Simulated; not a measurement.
# Relaxation around an O vacancy in SnO₂

An O vacancy in SnO₂, a crystal with space group Pnnm: charge state +1, in a supercell of 47 atoms whose total spin moment was set to 1 μB. The atoms were relaxed with r²SCAN.

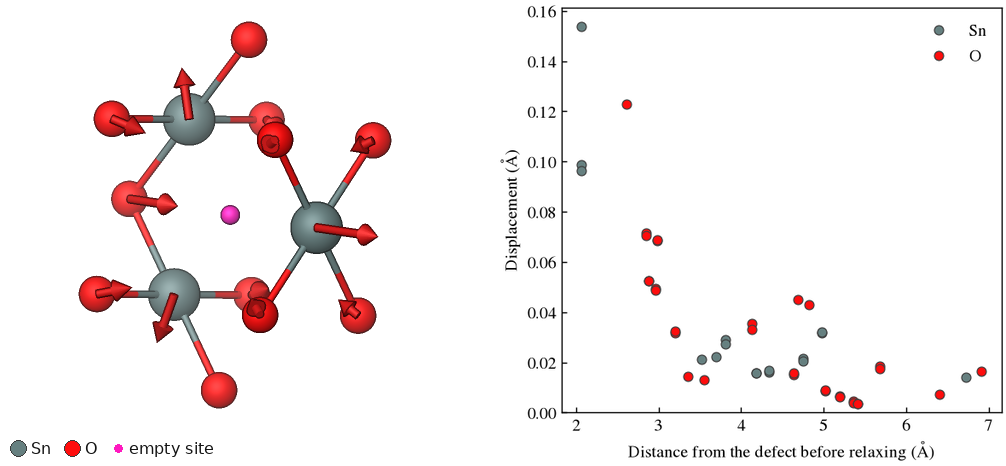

Left: the surroundings of the defect before relaxing, with arrows 10 times as long as the displacements. Right: how far each atom moves.

The nearest neighbours of the empty site are three Sn. Their distance from it grows from 2.07 to 2.18 Å on average. They don't all do so alike: afterwards they lie between 2.16 and 2.22 Å away. The largest displacement is 0.15 Å; beyond 3.4 Å, half the shortest distance between a defect and its periodic image, no atom moves by more than 0.05 Å.

Measured cost: 2.2 min on 4 threads of Arm Neoverse V2, shared host (relaxation of atoms, r2SCAN, spin-polarised, Sn16O31, 47 atoms, charge +1, k-mesh 1×1×1, cutoff 500 eV).
